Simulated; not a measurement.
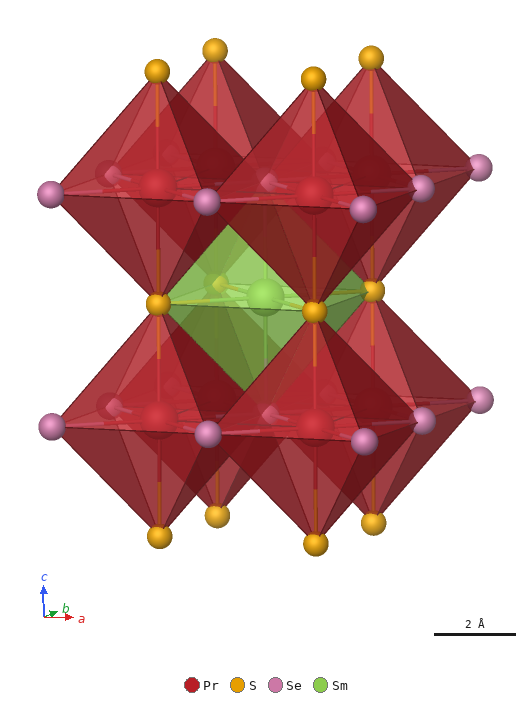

Fig. 1: The input geometry (polyhedral view of the cell of the calculation, seen slightly off an axis; polyhedra are completed across the faces of the cell).

# Run report: PrSmSeS, density-of-states calculation (part 1 of 2)

The run: density-of-states calculation of PrSmSeS (P-1, 4 atoms in the cell). Method and program: DFT PBE, scalar-relativistic, plane waves, PAW, no spin polarisation.

The structure derives from a Materials Project entry. It belongs to a series of runs on one base structure; here: no spin, no U: the state that is screened.

**Input**
```yaml
crystal:
  lattice:
    - [4.1476372808, 0.0060271233, 0.0023828476]
    - [0.0060271233, 4.1475467451, -0.0306209001]
    - [0.0033612435, -0.043193824, 5.8558418121]
  atoms:
    - { symbol: Pr, position: [0.0, 0.0, 0.0] }
    - { symbol: S, position: [0.0, 0.0, 0.5] }
    - { symbol: Se, position: [0.5, 0.5, 0.0] }
    - { symbol: Sm, position: [0.5, 0.5, 0.5] }
basis:
  ecutwfc: 420
  ecutrho_ratio: 4
kpoints:
  mp_grid: { grid: [4, 4, 2] }
hamiltonian:
  xc: pbe
scf:
  occupations: { method: gaussian, width: 0.05 }
  n_extra_bands: 28
output:
  forces: true
  stress: true
  eigenvalues: true
  populations: true
  hubbard: { sites: [{ species: Pr, l: f }, { species: Sm, l: f }] }
  dos: { projected: true, de: 0.02 }
  write_density: true
  write_potential: true
  elf: true
  volumetric_format: npy
```

Run on 4 threads of Arm Neoverse V1, 24 GiB of memory available, shared host.

Command:
```bash
dft run input.yaml --threads 4 --pin off --max-ram 6144MiB --backend cpu --events-out ev --progress --plain --runs-dir out
```

**What the program printed**
```
Pr: projections on atomic orbitals take those of the free atom [Kr 4d10] 4f3 5s2 5p6 5d0 6s2, of charge +0.00 (hamiltonian.pseudopotentials.projection_atoms); the dataset's partial waves leave at most 1.4e-3 of an orbital's norm unspanned inside its sphere
Sm: projections on atomic orbitals take those of the free atom [Kr 4d10] 4f6 5s2 5p6 5d0 6s2, of charge +0.00 (hamiltonian.pseudopotentials.projection_atoms); the dataset's partial waves leave at most 1.0e-3 of an orbital's norm unspanned inside its sphere
scf.n_extra_bands = 28 over 26 filled bands (N_el = 51.0): the run solves 54 bands
Engine: dft, aarch64-unknown-linux-gnu
Pseudopotentials: kind: paw
Pseudopotential: Pr, paw, valence charge 13, recommended cutoff 420 eV (normal), Pr.paw
Pseudopotential: S, paw, valence charge 6, recommended cutoff 420 eV (normal), S.paw
Pseudopotential: Se, paw, valence charge 16, recommended cutoff 420 eV (normal), Se.paw
Pseudopotential: Sm, paw, valence charge 16, recommended cutoff 420 eV (normal), Sm.paw
Functional definition: PBE
  parameter kappa = 0.804
  parameter beta = 0.06672455060314922
  exchange = pbe_x(kappa = kappa, mu = beta*pi^2/3)
  correlation = pbe_c(beta = beta)
Crystal: 4 atoms, lattice volume = 100.729 Å³
Basis set: ecut = 420 eV, 1935 PW (Γ), exchange–correlation on 60×60×80 points (8 copies of the dense FFT grid, shifted against one another)
Bands: 54, of which v1, the nominal top of the filled ones, is band 26 counted from 1 (25 counted from 0)
Symmetry: 2 space group operations
Space group: P-1 (ITA 2), of the structure as read, at distance tolerance 4.7e-5 Å
k-points: 20 of 32
Non-local potential: Pr, projectors of the file, l = 0: 3, l = 1: 2, l = 2: 2, l = 3: 3
Non-local potential: S, projectors of the file, l = 0: 2, l = 1: 2, l = 2: 2
Non-local potential: Se, projectors of the file, l = 0: 2, l = 1: 2, l = 2: 3, l = 3: 1
Non-local potential: Sm, projectors of the file, l = 0: 3, l = 1: 2, l = 2: 2, l = 3: 3
PAW form: soft (Blöchl's): semilocal exchange-correlation on the pseudo side does not see the compensation charge
PAW one-centre angular grid: Pr, 590 points (default); XC on 64 Gauss nodes
PAW one-centre angular grid: S, 110 points (default); XC on 64 Gauss nodes
PAW one-centre angular grid: Se, 590 points (default); XC on 64 Gauss nodes
PAW one-centre angular grid: Sm, 590 points (default); XC on 64 Gauss nodes
Initial density: superposition of atomic densities (neutral atoms: chi_scale 0, normalization atom), corrected by the library's trained network
Initial wavefunctions: pseudopotential atomic-orbital guess
Functional: x = pbe(κ = 0.804, μ = 0.2195149727645171), c = pbe(β = 0.06672455060314922)
SCF iter   1: F=—  HF=-21552.677276 eV  |F-HF|=—  |Δ(HF+E_count)|=         —  Δρ=1.32e-1  dr2=2.51e1  ethr=1.77e-3  ⟨swp⟩=5.8  Hψ=4729  notcnv=0  defer=52
preconditioner: auto → Kerker (q_TF=auto, 2.436 Å⁻¹)  [metal: Δε(μ)=0.004 eV  Ē_g=12.964 eV  σ=0.050 eV  W_gap=0.05  n_scr=28 (ndim 8)  ℏωp=22.5 eV  f_vac=0.000  D(μ)=64.75/eV (n_scr^D=2134)]
SCF iter   2: F=—  HF=-21552.677601 eV  |F-HF|=—  |Δ(HF+E_count)|=   3.25e-4  Δρ=7.25e-2  dr2=4.55e0  ethr=1.77e-3  ⟨swp⟩=2.0  Hψ=1413  notcnv=0  defer=73
SCF iter   3: F=—  HF=-21552.716867 eV  |F-HF|=—  |Δ(HF+E_count)|=   3.93e-2  Δρ=8.42e-2  dr2=6.31e0  ethr=1.77e-3  ⟨swp⟩=1.8  Hψ=789  notcnv=0  defer=73
SCF iter   4: F=—  HF=-21552.619202 eV  |F-HF|=—  |Δ(HF+E_count)|=   9.77e-2  Δρ=2.05e-2  dr2=1.29e-1  ethr=1.77e-3  ⟨swp⟩=1.8  Hψ=791  notcnv=0  defer=73
SCF iter   5: F=—  HF=-21552.635170 eV  |F-HF|=—  |Δ(HF+E_count)|=   1.60e-2  Δρ=2.12e-2  dr2=1.47e-1  ethr=2.54e-4  ⟨swp⟩=2.0  Hψ=840  notcnv=0  defer=274
SCF iter   6: F=—  HF=-21552.812901 eV  |F-HF|=—  |Δ(HF+E_count)|=   1.78e-1  Δρ=7.29e-2  dr2=2.13e0  ethr=2.54e-4  ⟨swp⟩=2.0  Hψ=1001  notcnv=0  defer=269  recentre
SCF iter   7: F=—  HF=-21552.632138 eV  |F-HF|=—  |Δ(HF+E_count)|=   1.81e-1  Δρ=1.03e-2  dr2=6.50e-2  ethr=2.54e-4  ⟨swp⟩=2.0  Hψ=1173  notcnv=0  defer=269
SCF iter   8: F=—  HF=-21552.643276 eV  |F-HF|=—  |Δ(HF+E_count)|=   1.11e-2  Δρ=9.04e-3  dr2=4.01e-2  ethr=1.27e-4  ⟨swp⟩=2.0  Hψ=971  notcnv=0  defer=267
SCF iter   9: F=—  HF=-21552.654030 eV  |F-HF|=—  |Δ(HF+E_count)|=   1.08e-2  Δρ=8.81e-3  dr2=8.27e-2  ethr=7.86e-5  ⟨swp⟩=2.0  Hψ=816  notcnv=0  defer=267
SCF iter  10: F=—  HF=-21552.658874 eV  |F-HF|=—  |Δ(HF+E_count)|=   4.84e-3  Δρ=2.92e-3  dr2=4.18e-3  ethr=7.86e-5  ⟨swp⟩=2.0  Hψ=815  notcnv=0  defer=267
SCF iter  11: F=—  HF=-21552.659131 eV  |F-HF|=—  |Δ(HF+E_count)|=   2.57e-4  Δρ=4.08e-3  dr2=6.63e-3  ethr=8.20e-6  ⟨swp⟩=1.0  Hψ=819  notcnv=0  defer=276
SCF iter  12: F=—  HF=-21552.659402 eV  |F-HF|=—  |Δ(HF+E_count)|=   2.71e-4  Δρ=4.33e-3  dr2=7.60e-3  ethr=8.20e-6  ⟨swp⟩=1.0  Hψ=795  notcnv=0  defer=276
SCF iter  13: F=—  HF=-21552.660406 eV  |F-HF|=—  |Δ(HF+E_count)|=   1.00e-3  Δρ=2.48e-3  dr2=2.17e-3  ethr=8.20e-6  ⟨swp⟩=1.0  Hψ=795  notcnv=0  defer=276
SCF iter  14: F=—  HF=-21552.662391 eV  |F-HF|=—  |Δ(HF+E_count)|=   1.99e-3  Δρ=5.21e-3  dr2=1.12e-2  ethr=4.25e-6  ⟨swp⟩=1.2  Hψ=812  notcnv=0  defer=276  recentre
SCF iter  15: F=—  HF=-21552.661404 eV  |F-HF|=—  |Δ(HF+E_count)|=   9.87e-4  Δρ=2.37e-3  dr2=2.09e-3  ethr=4.25e-6  ⟨swp⟩=1.0  Hψ=795  notcnv=0  defer=276
SCF iter  16: F=—  HF=-21552.662825 eV  |F-HF|=—  |Δ(HF+E_count)|=   1.42e-3  Δρ=2.64e-3  dr2=2.73e-3  ethr=4.10e-6  ⟨swp⟩=2.0  Hψ=1221  notcnv=0  defer=276
SCF iter  17: F=—  HF=-21552.664738 eV  |F-HF|=—  |Δ(HF+E_count)|=   1.91e-3  Δρ=4.16e-3  dr2=7.34e-3  ethr=4.10e-6  ⟨swp⟩=1.1  Hψ=796  notcnv=0  defer=276
SCF iter  18: F=—  HF=-21552.670009 eV  |F-HF|=—  |Δ(HF+E_count)|=   5.27e-3  Δρ=1.09e-2  dr2=3.89e-2  ethr=4.10e-6  ⟨swp⟩=2.0  Hψ=1274  notcnv=0  defer=276  recentre
SCF iter  19: F=—  HF=-21552.665319 eV  |F-HF|=—  |Δ(HF+E_count)|=   4.69e-3  Δρ=2.15e-3  dr2=2.27e-3  ethr=4.10e-6  ⟨swp⟩=1.0  Hψ=817  notcnv=0  defer=276
SCF iter  20: F=—  HF=-21552.665285 eV  |F-HF|=—  |Δ(HF+E_count)|=   3.39e-5  Δρ=2.20e-3  dr2=2.72e-3  ethr=4.10e-6  ⟨swp⟩=1.0  Hψ=813  notcnv=0  defer=276
SCF iter  21: F=—  HF=-21552.667268 eV  |F-HF|=—  |Δ(HF+E_count)|=   1.98e-3  Δρ=4.72e-3  dr2=1.07e-2  ethr=4.10e-6  ⟨swp⟩=1.0  Hψ=787  notcnv=0  defer=276  recentre
SCF iter  22: F=—  HF=-21552.667026 eV  |F-HF|=—  |Δ(HF+E_count)|=   2.42e-4  Δρ=3.86e-3  dr2=5.34e-3  ethr=4.10e-6  ⟨swp⟩=1.0  Hψ=811  notcnv=0  defer=276
SCF iter  23: F=—  HF=-21552.667289 eV  |F-HF|=—  |Δ(HF+E_count)|=   2.63e-4  Δρ=1.85e-3  dr2=9.89e-4  ethr=4.10e-6  ⟨swp⟩=1.0  Hψ=787  notcnv=0  defer=276
SCF iter  24: F=—  HF=-21552.668887 eV  |F-HF|=—  |Δ(HF+E_count)|=   1.60e-3  Δρ=5.40e-3  dr2=9.96e-3  ethr=1.94e-6  ⟨swp⟩=1.1  Hψ=789  notcnv=0  defer=276  recentre
SCF iter  25: F=—  HF=-21552.669291 eV  |F-HF|=—  |Δ(HF+E_count)|=   4.04e-4  Δρ=2.51e-3  dr2=5.09e-3  ethr=1.94e-6  ⟨swp⟩=1.1  Hψ=814  notcnv=0  defer=276
SCF iter  26: F=—  HF=-21552.672411 eV  |F-HF|=—  |Δ(HF+E_count)|=   3.12e-3  Δρ=8.61e-3  dr2=5.10e-2  ethr=1.94e-6  ⟨swp⟩=1.1  Hψ=788  notcnv=0  defer=276  recentre
SCF iter  27: F=—  HF=-21552.670454 eV  |F-HF|=—  |Δ(HF+E_count)|=   1.96e-3  Δρ=3.21e-3  dr2=3.87e-3  ethr=1.94e-6  ⟨swp⟩=1.0  Hψ=787  notcnv=0  defer=276
SCF iter  28: F=—  HF=-21552.672116 eV  |F-HF|=—  |Δ(HF+E_count)|=   1.66e-3  Δρ=1.96e-3  dr2=1.16e-3  ethr=1.94e-6  ⟨swp⟩=1.1  Hψ=788  notcnv=0  defer=276
SCF iter  29: F=—  HF=-21552.672255 eV  |F-HF|=—  |Δ(HF+E_count)|=   1.39e-4  Δρ=2.83e-3  dr2=2.76e-3  ethr=1.94e-6  ⟨swp⟩=1.0  Hψ=852  notcnv=0  defer=278
SCF iter  30: F=—  HF=-21552.672535 eV  |F-HF|=—  |Δ(HF+E_count)|=   2.80e-4  Δρ=1.22e-3  dr2=4.40e-4  ethr=1.94e-6  ⟨swp⟩=1.0  Hψ=781  notcnv=0  defer=278
SCF iter  31: F=—  HF=-21552.672929 eV  |F-HF|=—  |Δ(HF+E_count)|=   3.94e-4  Δρ=2.95e-3  dr2=3.81e-3  ethr=8.62e-7  ⟨swp⟩=1.1  Hψ=830  notcnv=0  defer=280  recentre
SCF iter  32: F=—  HF=-21552.673102 eV  |F-HF|=—  |Δ(HF+E_count)|=   1.73e-4  Δρ=2.78e-3  dr2=2.48e-3  ethr=8.62e-7  ⟨swp⟩=1.2  Hψ=786  notcnv=0  defer=280
SCF iter  33: F=—  HF=-21552.673052 eV  |F-HF|=—  |Δ(HF+E_count)|=   5.05e-5  Δρ=2.34e-3  dr2=2.09e-3  ethr=8.62e-7  ⟨swp⟩=1.1  Hψ=828  notcnv=0  defer=280
SCF iter  34: F=—  HF=-21552.672993 eV  |F-HF|=—  |Δ(HF+E_count)|=   5.88e-5  Δρ=6.62e-4  dr2=1.23e-4  ethr=8.62e-7  ⟨swp⟩=7.8  Hψ=6114  notcnv=0
Mixer restart at iter 34: flushing history
iteration 34: the SCF's residuals had fallen too slowly under its mixing. It goes on by minimising its free energy, and can end on another state than longer mixing would; under `scf.algorithm: density_mixing` no SCF does so, but by `scf.convergence.dm_fallback`
SCF iter  35: F=—  HF=-21552.827897 eV  |F-HF|=—  |Δ(HF+E_count)|=   1.55e-1  Δρ=1.56e-1  dr2=3.46e1  ethr=2.41e-7  ⟨swp⟩=6.5  Hψ=7486  notcnv=0
SCF iter  36: F=—  HF=-21552.676329 eV  |F-HF|=—  |Δ(HF+E_count)|=   1.52e-1  Δρ=3.65e-3  dr2=1.51e-2  ethr=2.41e-7  ⟨swp⟩=6.1  Hψ=5571  notcnv=0
SCF iter  37: F=—  HF=-21552.693233 eV  |F-HF|=—  |Δ(HF+E_count)|=   1.69e-2  Δρ=5.57e-2  dr2=4.43e0  ethr=2.41e-7  ⟨swp⟩=5.3  Hψ=5822  notcnv=0
SCF iter  38: F=—  HF=-21552.680706 eV  |F-HF|=—  |Δ(HF+E_count)|=   1.25e-2  Δρ=3.12e-3  dr2=4.88e-3  ethr=2.41e-7  ⟨swp⟩=5.2  Hψ=5611  notcnv=0
SCF iter  39: F=—  HF=-21552.682043 eV  |F-HF|=—  |Δ(HF+E_count)|=   1.34e-3  Δρ=2.38e-3  dr2=7.12e-3  ethr=2.41e-7  ⟨swp⟩=5.0  Hψ=5596  notcnv=0
SCF iter  40: F=—  HF=-21552.682006 eV  |F-HF|=—  |Δ(HF+E_count)|=   3.68e-5  Δρ=2.05e-4  dr2=4.58e-5  ethr=2.41e-7  ⟨swp⟩=4.1  Hψ=4650  notcnv=0
SCF iter  41: F=—  HF=-21552.682012 eV  |F-HF|=—  |Δ(HF+E_count)|=   5.60e-6  Δρ=1.10e-4  dr2=1.43e-5  ethr=8.98e-8  ⟨swp⟩=2.2  Hψ=3330  notcnv=0
SCF iter  42: F=—  HF=-21552.682012 eV  |F-HF|=—  |Δ(HF+E_count)|=   1.37e-7  Δρ=1.81e-5  dr2=1.02e-7  ethr=2.81e-8  ⟨swp⟩=1.0  Hψ=2240  notcnv=0
SCF iter  43: F=-21552.682012 eV  HF=-21552.682012 eV  |F-HF|=2.50e-8  |Δ(HF+E_count)|=   2.51e-7  Δρ=5.94e-6  dr2=1.38e-8  ethr=1.96e-10  ⟨swp⟩=7.2  Hψ=4966  notcnv=0
SCF iter  44: F=-21552.682012 eV  HF=-21552.682012 eV  |F-HF|=2.50e-8  |Δ(HF+E_count)|=    0.00e0  Δρ=5.94e-6  dr2=1.38e-8  ethr=2.70e-11  ⟨swp⟩=6.0  Hψ=4872  notcnv=0
SCF 1 converged in 44 iterations: F = -21552.682012 eV  dr2 = 1.38e-8
  greatest PAW one-centre occupation: 1.000 electrons in one spin orbital (limit 2), on the Se atom at site 2 (counted from 0), in its partial waves of l = 2
```

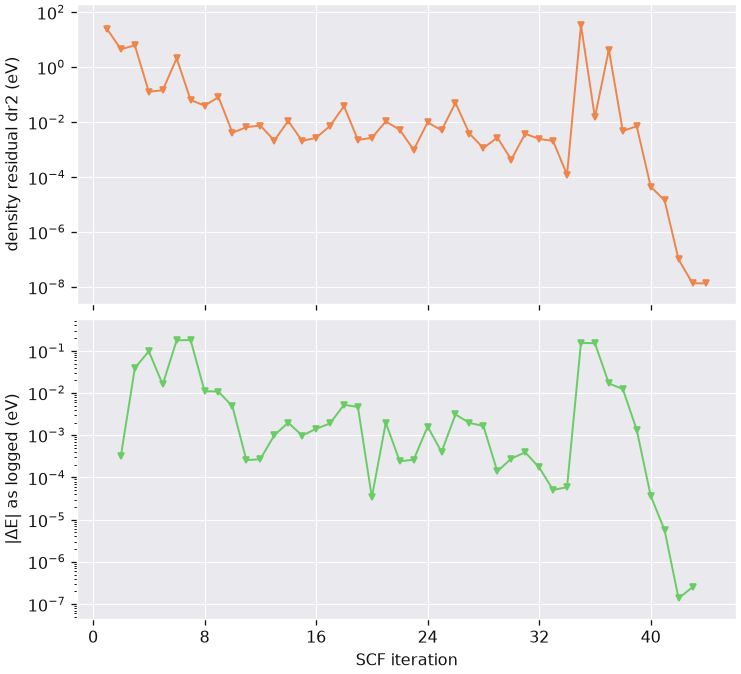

Fig. 2: Convergence of the self-consistent field: density residual dr2 and size of the energy change against the SCF iteration. The residual falls unevenly and jumps up by a factor of two or more 12 times on the way down.

```
SCF converged after 44 iterations
Stability not told: the SCF's own minimisation came to no verdict on its close, and a probe of this close did not settle it; the lowest value that the minimisation read is 9.9e-2 (residual 9.7e-2): no lower mode is shown, and none is ruled out
Free energy (F): -21552.682012 eV
Harris-Foulkes:  -21552.682012 eV  (|F-HF|=2.50e-8)
Internal energy: -21552.638684 eV  (E = F + TS)
E sigma→0 (E₀):  -21552.660348 eV
Entropy (-TS):   -0.043328 eV (-10.832 meV/atom)
Fermi energy:    12.156715 eV
```

Time and hardware: the PBE single point behind this (4 atoms in its input) took 45 s of wall time on 4 threads of Arm Neoverse V1. The machine was shared, and the program was a development build.
